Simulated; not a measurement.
**Run report: Zr3SiO8, geometry relaxation (part 1 of 2)**

Zr3SiO8 (12 atoms in the cell), computed with DFT PBE, scalar-relativistic, plane waves, PAW, no spin polarisation.

The structure was made by a generator, so it may or may not be a known phase. Figures and captions count atoms from 1; the log counts them from 0 in places.

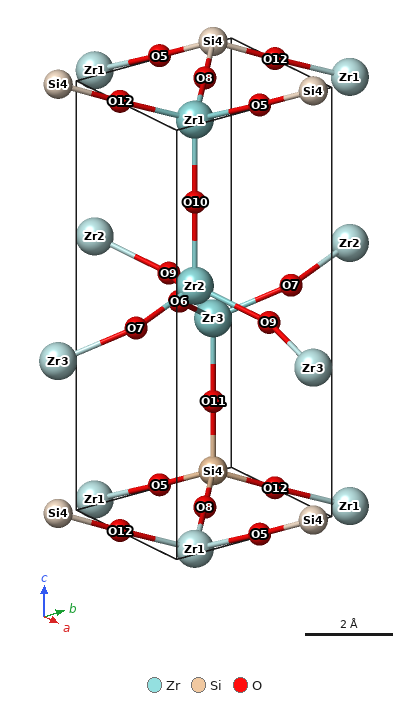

**Figure 1.** The input geometry (ball-and-stick view of the cell of the calculation, seen slightly off an axis; neighbours outside the cell are drawn fainter; atoms are numbered from 1 in the order of the input).

Key numbers

```json
{"quantity": "outcome", "value": "converged"}
{"quantity": "space group (tolerance 0.01 Å)", "value": "P3 (143)"}
{"quantity": "electrons treated", "value": "88"}
{"quantity": "free energy", "value": "−17744.0699 eV"}
{"quantity": "Fermi energy", "value": "0.090 eV"}
{"quantity": "gap on the k-point mesh", "value": "4.60 eV"}
{"quantity": "pressure", "value": "0.00 GPa"}
{"quantity": "final volume", "value": "310.68 Å³"}
{"quantity": "largest force (length of the vector) at the end", "value": "0.001 eV/Å"}
{"quantity": "final cell", "value": "a = 5.947 Å, b = 5.947 Å, c = 10.142 Å, α = 90.00°, β = 90.00°, γ = 120.00°"}
{"quantity": "hardware", "value": "4 threads of Intel Xeon @ 2.70GHz, 189 GiB of memory available, shared host"}
{"quantity": "wall time", "value": "1.8 min (CPU time 6.9 min)"}
{"quantity": "peak memory", "value": "0.95 GiB"}
```

Input file
```yaml
crystal:
  lattice:
    - [5.9443600403, 0.0, 0.0]
    - [-2.9721800201, 5.1479668041, 0.0]
    - [0.0, 0.0, 10.1472688951]
  atoms:
    - { symbol: Zr, position: [0.6666666667, 0.3333333333, 0.9532391106] }
    - { symbol: Zr, position: [0.6666666667, 0.3333333333, 0.5661823376] }
    - { symbol: Zr, position: [0.3333333333, 0.6666666667, 0.4187949576] }
    - { symbol: Si, position: [0.3333333333, 0.6666666667, 0.0637657314] }
    - { symbol: O, position: [0.0317295989, 0.5157483536, 0.0111963405] }
    - { symbol: O, position: [0.4035422458, 0.4038458064, 0.4928206666] }
    - { symbol: O, position: [0.5961541936, 0.9996964395, 0.4928206666] }
    - { symbol: O, position: [0.4842516464, 0.5159812453, 0.0111963405] }
    - { symbol: O, position: [0.0003035605, 0.5964577542, 0.4928206666] }
    - { symbol: O, position: [0.6666666667, 0.3333333333, 0.7609472689] }
    - { symbol: O, position: [0.3333333333, 0.6666666667, 0.2250195726] }
    - { symbol: O, position: [0.4840187547, 0.9682704011, 0.0111963405] }
basis:
  ecutwfc: 420
kpoints:
  mp_grid: { grid: [6, 6, 4] }
hamiltonian:
  xc: pbe
scf:
  occupations: { method: fixed }
output:
  forces: true
  stress: true
  eigenvalues: true
relax:
  adjacent_minimum: "off"
  f_tol: 0.001
  max_steps: 60
  cell: { stress_tol: 0.01 }
```

Command:
```bash
dft run input.yaml --threads 4 --pin off --max-ram 8192MiB --backend cpu --events-out ev --progress --plain --runs-dir out
```

The program's output
```
Engine: dft, x86_64-unknown-linux-gnu
Pseudopotentials: kind: paw
Pseudopotential: Zr, paw, valence charge 12, recommended cutoff 420 eV (normal), Zr.paw
Pseudopotential: Si, paw, valence charge 4, recommended cutoff 420 eV (normal), Si.paw
Pseudopotential: O, paw, valence charge 6, recommended cutoff 420 eV (normal), O.paw
Functional definition: PBE
  parameter kappa = 0.804
  parameter beta = 0.06672455060314922
  exchange = pbe_x(kappa = kappa, mu = beta*pi^2/3)
  correlation = pbe_c(beta = beta)
Crystal: 12 atoms, lattice volume = 310.520 Å³
Basis set: ecut = 420 eV, 6033 PW (Γ), exchange–correlation on 80×80×144 points (8 copies of the dense FFT grid, shifted against one another)
Bands: 56, of which v1, the nominal top of the filled ones, is band 44 counted from 1 (43 counted from 0)
Symmetry: 3 space group operations
Space group: P3 (ITA 143), of the structure as read, at distance tolerance 6.8e-5 Å
k-points: 30 of 144 (time reversal used)
Non-local potential: Zr, projectors of the file, l = 0: 3, l = 1: 2, l = 2: 2, l = 3: 2
Non-local potential: Si, projectors of the file, l = 0: 2, l = 1: 2, l = 2: 2
Non-local potential: O, projectors of the file, l = 0: 2, l = 1: 2, l = 2: 1
PAW form: soft (Blöchl's): semilocal exchange-correlation on the pseudo side does not see the compensation charge
PAW one-centre angular grid: Zr, 590 points (default); XC on 64 Gauss nodes
PAW one-centre angular grid: Si, 110 points (default); XC on 64 Gauss nodes
PAW one-centre angular grid: O, 110 points (default); XC on 64 Gauss nodes
Initial density: superposition of atomic densities (neutral atoms: chi_scale 0, normalization atom), corrected by the library's trained network
Initial wavefunctions: pseudopotential atomic-orbital guess
Functional: x = pbe(κ = 0.804, μ = 0.2195149727645171), c = pbe(β = 0.06672455060314922)
SCF iter   1: F=—  HF=-17744.064999 eV  |F-HF|=—  |Δ(HF+E_count)|=         —  Δρ=2.09e-3  dr2=2.01e-2  ethr=1.77e-3  ⟨swp⟩=4.9  Hψ=5755  notcnv=0  defer=276
preconditioner: auto → Resta (q_TF=auto, 2.211 Å⁻¹)  ε∞=3.2  [insulator: Δε(μ)=4.616 eV  Ē_g=11.493 eV  n_scr=54 (ndim 8)  ℏωp=16.9 eV  f_vac=0.407  ε∞_Penn≈3.2  vacuum switching on, ρ_ref=9.6e-3 e/Å³]
SCF iter   2: F=—  HF=-17744.068132 eV  |F-HF|=—  |Δ(HF+E_count)|=   3.13e-3  Δρ=1.03e-3  dr2=3.10e-3  ethr=2.29e-5  ⟨swp⟩=2.8  Hψ=2853  notcnv=0  defer=299
SCF iter   3: F=—  HF=-17744.069752 eV  |F-HF|=—  |Δ(HF+E_count)|=   1.62e-3  Δρ=5.27e-4  dr2=8.97e-4  ethr=3.53e-6  ⟨swp⟩=2.0  Hψ=2319  notcnv=0  defer=299
SCF iter   4: F=—  HF=-17744.070112 eV  |F-HF|=—  |Δ(HF+E_count)|=   3.61e-4  Δρ=1.91e-4  dr2=1.06e-4  ethr=1.02e-6  ⟨swp⟩=2.0  Hψ=2456  notcnv=0  defer=299
SCF iter   5: F=—  HF=-17744.070128 eV  |F-HF|=—  |Δ(HF+E_count)|=   1.63e-5  Δρ=6.78e-5  dr2=1.43e-5  ethr=1.21e-7  ⟨swp⟩=2.0  Hψ=2289  notcnv=0  defer=284
SCF iter   6: F=—  HF=-17744.070127 eV  |F-HF|=—  |Δ(HF+E_count)|=   1.71e-6  Δρ=4.59e-5  dr2=5.51e-6  ethr=1.63e-8  ⟨swp⟩=2.0  Hψ=2791  notcnv=0  defer=224
SCF iter   7: F=—  HF=-17744.070126 eV  |F-HF|=—  |Δ(HF+E_count)|=   4.30e-7  Δρ=9.16e-6  dr2=1.89e-7  ethr=6.26e-9  ⟨swp⟩=2.0  Hψ=2195  notcnv=0  defer=226
SCF iter   8: F=-17744.070126 eV  HF=-17744.070126 eV  |F-HF|=2.44e-8  |Δ(HF+E_count)|=   1.53e-7  Δρ=3.61e-6  dr2=4.08e-8  ethr=1.14e-10  ⟨swp⟩=13.3  Hψ=7903  notcnv=0
SCF 1 converged in 8 iterations: F = -17744.070126 eV  dr2 = 4.08e-8
  greatest PAW one-centre occupation: 0.996 electrons in one spin orbital (limit 2), on the Zr atom at site 1 (counted from 0), in its partial waves of l = 0
relax step   1: F+E_penalty+E_count = -17744.07012641 eV  Δ(F+E_penalty+E_count) = +0.000e0 eV  max|allowed force component| = 3.609e-3 eV/Å  Δτ_max = 0.0000 Å  P = +0.018 GPa  Ω = 310.520 Å³  (8 SCF iters, dr2 threshold 1.00e-7 eV, accepted)
Crystal: 12 atoms, lattice volume = 310.599 Å³
Basis set: ecut = 420 eV, 6057 PW (Γ), exchange–correlation on 80×80×144 points (8 copies of the dense FFT grid, shifted against one another)
Initial density: handed on by an earlier stage of this run
Initial wavefunctions: those handed on with the density
iter 1 solved again at ethr=1.36e-8 eV; its pass at ethr=3.10e-3 eV (dr2=1.19e-5 eV) is discarded
SCF iter   1: F=—  HF=-17744.070012 eV  |F-HF|=—  |Δ(HF+E_count)|=         —  Δρ=6.69e-5  dr2=1.04e-5  ethr=1.36e-8  ⟨swp⟩=3.1  Hψ=6264  notcnv=0  defer=149
preconditioner: auto → Resta (q_TF=auto, 2.211 Å⁻¹)  ε∞=3.1  [insulator: Δε(μ)=4.601 eV  Ē_g=11.501 eV  n_scr=54 (ndim 8)  ℏωp=16.9 eV  f_vac=0.410  ε∞_Penn≈3.1]
SCF iter   2: F=—  HF=-17744.069777 eV  |F-HF|=—  |Δ(HF+E_count)|=   2.35e-4  Δρ=3.36e-5  dr2=1.98e-6  ethr=1.18e-8  ⟨swp⟩=2.0  Hψ=2752  notcnv=0  defer=149
SCF iter   3: F=—  HF=-17744.069996 eV  |F-HF|=—  |Δ(HF+E_count)|=   2.19e-4  Δρ=1.77e-5  dr2=9.35e-7  ethr=2.26e-9  ⟨swp⟩=2.0  Hψ=2548  notcnv=0  defer=149
SCF iter   4: F=—  HF=-17744.069996 eV  |F-HF|=—  |Δ(HF+E_count)|=   9.39e-8  Δρ=4.84e-6  dr2=9.07e-8  ethr=1.06e-9  ⟨swp⟩=2.0  Hψ=2330  notcnv=0  defer=149
SCF iter   5: F=—  HF=-17744.069996 eV  |F-HF|=—  |Δ(HF+E_count)|=   7.27e-9  Δρ=1.59e-6  dr2=1.17e-8  ethr=1.03e-10  ⟨swp⟩=2.2  Hψ=2265  notcnv=0  defer=149
SCF iter   6: F=—  HF=-17744.069996 eV  |F-HF|=—  |Δ(HF+E_count)|=   4.27e-9  Δρ=1.17e-6  dr2=4.78e-9  ethr=3.52e-12  ⟨swp⟩=10.6  Hψ=8565  notcnv=0
SCF iter   7: F=-17744.069996 eV  HF=-17744.069996 eV  |F-HF|=8.19e-10  |Δ(HF+E_count)|=   2.68e-9  Δρ=3.31e-7  dr2=4.54e-10  ethr=3.52e-12  ⟨swp⟩=4.0  Hψ=5308  notcnv=0
SCF 2 converged in 7 iterations: F = -17744.069996 eV  dr2 = 4.54e-10
relax step   2: F+E_penalty+E_count = -17744.06999603 eV  Δ(F+E_penalty+E_count) = +1.304e-4 eV  max|allowed force component| = 4.030e-3 eV/Å  Δτ_max = 0.0007 Å  P = +0.003 GPa  Ω = 310.599 Å³  energy of the carried Pulay correction = -1.611e-4 eV  (7 SCF iters, dr2 threshold 3.10e-9 eV, accepted)
Crystal: 12 atoms, lattice volume = 310.657 Å³
iter 1 solved again at ethr=1.25e-8 eV; its pass at ethr=3.10e-3 eV (dr2=1.10e-5 eV) is discarded
SCF iter   1: F=—  HF=-17744.069897 eV  |F-HF|=—  |Δ(HF+E_count)|=         —  Δρ=7.37e-5  dr2=9.94e-6  ethr=1.25e-8  ⟨swp⟩=3.0  Hψ=6281  notcnv=0  defer=145
preconditioner: auto → Resta (q_TF=auto, 2.211 Å⁻¹)  ε∞=3.1  [insulator: Δε(μ)=4.603 eV  Ē_g=11.501 eV  n_scr=54 (ndim 8)  ℏωp=16.9 eV  f_vac=0.410  ε∞_Penn≈3.1]
SCF iter   2: F=—  HF=-17744.069669 eV  |F-HF|=—  |Δ(HF+E_count)|=   2.28e-4  Δρ=3.85e-5  dr2=2.51e-6  ethr=1.13e-8  ⟨swp⟩=2.0  Hψ=2750  notcnv=0  defer=145
SCF iter   3: F=—  HF=-17744.069886 eV  |F-HF|=—  |Δ(HF+E_count)|=   2.17e-4  Δρ=2.11e-5  dr2=1.25e-6  ethr=2.85e-9  ⟨swp⟩=2.0  Hψ=2401  notcnv=0  defer=145
SCF iter   4: F=—  HF=-17744.069886 eV  |F-HF|=—  |Δ(HF+E_count)|=   1.40e-7  Δρ=3.96e-6  dr2=6.37e-8  ethr=1.43e-9  ⟨swp⟩=2.0  Hψ=2317  notcnv=0  defer=145
SCF iter   5: F=—  HF=-17744.069886 eV  |F-HF|=—  |Δ(HF+E_count)|=   1.78e-8  Δρ=2.39e-6  dr2=1.90e-8  ethr=7.24e-11  ⟨swp⟩=2.0  Hψ=2598  notcnv=0  defer=145
SCF iter   6: F=—  HF=-17744.069886 eV  |F-HF|=—  |Δ(HF+E_count)|=   1.78e-9  Δρ=9.40e-7  dr2=3.29e-9  ethr=2.16e-11  ⟨swp⟩=2.0  Hψ=2381  notcnv=0  defer=145
SCF iter   7: F=-17744.069886 eV  HF=-17744.069886 eV  |F-HF|=5.42e-10  |Δ(HF+E_count)|=  7.75e-10  Δρ=2.74e-7  dr2=4.96e-10  ethr=1.15e-12  ⟨swp⟩=9.1  Hψ=8134  notcnv=0
SCF 3 converged in 7 iterations: F = -17744.069886 eV  dr2 = 4.96e-10
relax step   3: F+E_penalty+E_count = -17744.06988618 eV  Δ(F+E_penalty+E_count) = +1.099e-4 eV  max|allowed force component| = 1.871e-3 eV/Å  Δτ_max = 0.0011 Å  P = +0.002 GPa  Ω = 310.657 Å³  energy of the carried Pulay correction = -2.816e-4 eV  (7 SCF iters, dr2 threshold 1.02e-9 eV, accepted)
Crystal: 12 atoms, lattice volume = 310.682 Å³
iter 1 solved again at ethr=9.02e-10 eV; its pass at ethr=3.10e-3 eV (dr2=7.94e-7 eV) is discarded
SCF iter   1: F=—  HF=-17744.070067 eV  |F-HF|=—  |Δ(HF+E_count)|=         —  Δρ=1.62e-5  dr2=7.40e-7  ethr=9.02e-10  ⟨swp⟩=2.4  Hψ=5719  notcnv=0
SCF iter   2: F=—  HF=-17744.069835 eV  |F-HF|=—  |Δ(HF+E_count)|=   2.32e-4  Δρ=8.75e-6  dr2=2.08e-7  ethr=8.41e-10  ⟨swp⟩=2.7  Hψ=2889  notcnv=0
SCF iter   3: F=—  HF=-17744.069835 eV  |F-HF|=—  |Δ(HF+E_count)|=   2.33e-8  Δρ=4.72e-6  dr2=7.92e-8  ethr=2.37e-10  ⟨swp⟩=2.0  Hψ=2327  notcnv=0
SCF iter   4: F=—  HF=-17744.069835 eV  |F-HF|=—  |Δ(HF+E_count)|=   1.57e-8  Δρ=1.68e-6  dr2=1.01e-8  ethr=9.00e-11  ⟨swp⟩=2.0  Hψ=2314  notcnv=0
SCF iter   5: F=—  HF=-17744.069835 eV  |F-HF|=—  |Δ(HF+E_count)|=   1.90e-9  Δρ=6.90e-7  dr2=2.18e-9  ethr=1.15e-11  ⟨swp⟩=2.0  Hψ=2121  notcnv=0
SCF iter   6: F=—  HF=-17744.069835 eV  |F-HF|=—  |Δ(HF+E_count)|=  4.15e-10  Δρ=5.06e-7  dr2=9.10e-10  ethr=2.48e-12  ⟨swp⟩=2.0  Hψ=2219  notcnv=0
SCF iter   7: F=-17744.069835 eV  HF=-17744.069835 eV  |F-HF|=9.82e-11  |Δ(HF+E_count)|=  2.40e-10  Δρ=1.89e-7  dr2=1.21e-10  ethr=1.00e-12  ⟨swp⟩=6.6  Hψ=8552  notcnv=0
SCF 4 converged in 7 iterations: F = -17744.069835 eV  dr2 = 1.21e-10
relax step   4: F+E_penalty+E_count = -17744.06983456 eV  Δ(F+E_penalty+E_count) = +5.162e-5 eV  max|allowed force component| = 1.346e-3 eV/Å  Δτ_max = 0.0004 Å  P = -0.001 GPa  Ω = 310.682 Å³  energy of the carried Pulay correction = -3.338e-4 eV  (7 SCF iters, dr2 threshold 2.19e-10 eV, accepted)
Crystal: 12 atoms, lattice volume = 310.683 Å³
iter 1 solved again at ethr=1.90e-10 eV; its pass at ethr=3.10e-3 eV (dr2=1.67e-7 eV) is discarded
SCF iter   1: F=—  HF=-17744.070067 eV  |F-HF|=—  |Δ(HF+E_count)|=         —  Δρ=1.04e-5  dr2=1.58e-7  ethr=1.90e-10  ⟨swp⟩=2.0  Hψ=5934  notcnv=0
SCF iter   2: F=—  HF=-17744.069834 eV  |F-HF|=—  |Δ(HF+E_count)|=   2.32e-4  Δρ=4.95e-6  dr2=5.11e-8  ethr=1.79e-10  ⟨swp⟩=3.0  Hψ=3215  notcnv=0
SCF iter   3: F=—  HF=-17744.069834 eV  |F-HF|=—  |Δ(HF+E_count)|=   6.14e-9  Δρ=2.64e-6  dr2=1.35e-8  ethr=5.81e-11  ⟨swp⟩=2.0  Hψ=2435  notcnv=0
SCF iter   4: F=—  HF=-17744.069834 eV  |F-HF|=—  |Δ(HF+E_count)|=  8.00e-11  Δρ=9.17e-7  dr2=2.62e-9  ethr=1.53e-11  ⟨swp⟩=2.0  Hψ=2233  notcnv=0
SCF iter   5: F=—  HF=-17744.069834 eV  |F-HF|=—  |Δ(HF+E_count)|=  4.18e-10  Δρ=3.72e-7  dr2=3.58e-10  ethr=2.98e-12  ⟨swp⟩=2.0  Hψ=2484  notcnv=0
SCF iter   6: F=—  HF=-17744.069834 eV  |F-HF|=—  |Δ(HF+E_count)|=  2.18e-11  Δρ=2.34e-7  dr2=1.51e-10  ethr=1.00e-12  ⟨swp⟩=7.1  Hψ=7073  notcnv=0
SCF iter   7: F=-17744.069834 eV  HF=-17744.069834 eV  |F-HF|=2.18e-11  |Δ(HF+E_count)|=  7.28e-12  Δρ=9.72e-8  dr2=2.70e-11  ethr=1.00e-12  ⟨swp⟩=4.0  Hψ=5132  notcnv=0
SCF 5 converged in 7 iterations: F = -17744.069834 eV  dr2 = 2.70e-11
relax step   5: F+E_penalty+E_count = -17744.06983426 eV  Δ(F+E_penalty+E_count) = +2.996e-7 eV  max|allowed force component| = 8.848e-4 eV/Å  Δτ_max = 0.0001 Å  P = -0.000 GPa  Ω = 310.683 Å³  energy of the carried Pulay correction = -3.342e-4 eV  (7 SCF iters, dr2 threshold 1.13e-10 eV, accepted)
Initial wavefunctions: pseudopotential atomic-orbital guess (no wavefunctions were taken with the density)
iter 1 solved again at ethr=2.18e-7 eV; its pass at ethr=3.10e-3 eV (dr2=1.92e-4 eV) is discarded
SCF iter   1: F=—  HF=-17744.069656 eV  |F-HF|=—  |Δ(HF+E_count)|=         —  Δρ=2.81e-5  dr2=1.12e-7  ethr=2.18e-7  ⟨swp⟩=3.2  Hψ=10088  notcnv=0  defer=299
eigensolver tolerance schedule: the retry pair's looser diagonalisation over-reported the residual by 1707.62 of it (diagonalisation noise at 0.14 of the residual, at the tolerance the schedule requests for it); recorded, not acted on — ethr = c·dr2/N_el stays at c = 1.0e-1
preconditioner: auto → Resta (q_TF=auto, 2.211 Å⁻¹)  ε∞=3.1  [insulator: Δε(μ)=4.600 eV  Ē_g=11.513 eV  n_scr=54 (ndim 8)  ℏωp=16.9 eV  f_vac=0.410  ε∞_Penn≈3.1]
SCF iter   2: F=—  HF=-17744.069851 eV  |F-HF|=—  |Δ(HF+E_count)|=   1.95e-4  Δρ=1.43e-5  dr2=4.16e-8  ethr=1.28e-10  ⟨swp⟩=3.0  Hψ=4079  notcnv=0  defer=299
SCF iter   3: F=—  HF=-17744.069906 eV  |F-HF|=—  |Δ(HF+E_count)|=   5.52e-5  Δρ=7.99e-6  dr2=7.80e-9  ethr=4.73e-11  ⟨swp⟩=3.0  Hψ=2865  notcnv=0  defer=299
SCF iter   4: F=—  HF=-17744.069932 eV  |F-HF|=—  |Δ(HF+E_count)|=   2.60e-5  Δρ=2.61e-6  dr2=1.60e-9  ethr=8.87e-12  ⟨swp⟩=3.0  Hψ=3029  notcnv=0  defer=299
SCF iter   5: F=—  HF=-17744.069936 eV  |F-HF|=—  |Δ(HF+E_count)|=   3.48e-6  Δρ=2.03e-7  dr2=1.22e-10  ethr=1.82e-12  ⟨swp⟩=2.8  Hψ=2553  notcnv=0  defer=299
SCF iter   6: F=—  HF=-17744.069936 eV  |F-HF|=—  |Δ(HF+E_count)|=   8.61e-9  Δρ=1.54e-7  dr2=7.51e-11  ethr=1.00e-12  ⟨swp⟩=2.0  Hψ=2003  notcnv=0  defer=299
SCF iter   7: F=—  HF=-17744.069936 eV  |F-HF|=—  |Δ(HF+E_count)|=  5.09e-11  Δρ=5.51e-8  dr2=1.36e-11  ethr=1.00e-12  ⟨swp⟩=1.0  Hψ=1535  notcnv=0  defer=299
SCF iter   8: F=-17744.069936 eV  HF=-17744.069936 eV  |F-HF|=3.64e-12  |Δ(HF+E_count)|=  7.28e-12  Δρ=2.22e-8  dr2=1.65e-12  ethr=1.00e-12  ⟨swp⟩=14.2  Hψ=9423  notcnv=0
SCF 6 converged in 8 iterations: F = -17744.069936 eV  dr2 = 1.65e-12
relax step   6: F+E_penalty+E_count = -17744.06993569 eV  Δ(F+E_penalty+E_count) = -1.014e-4 eV  max|allowed force component| = 9.445e-4 eV/Å  Δτ_max = 0.0000 Å  P = +0.002 GPa  Ω = 310.683 Å³  stress off target by 2.67e-3 GPa  SCF on the basis re-selected at this cell (its energy is not comparable with the rows above)  (8 SCF iters)
```

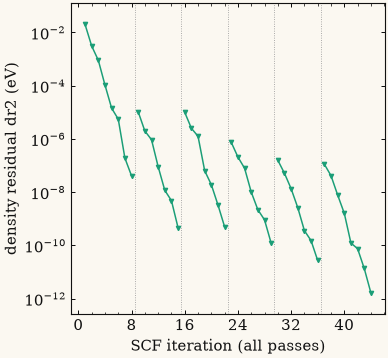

**Figure 2.** Convergence of the self-consistent field: density residual dr2 against the SCF iteration. The dotted lines part the SCF passes of the relaxation: geometry steps, rejected trials and re-solves on a re-selected basis. The 6 passes take 7 to 8 iterations each, 44 in all.
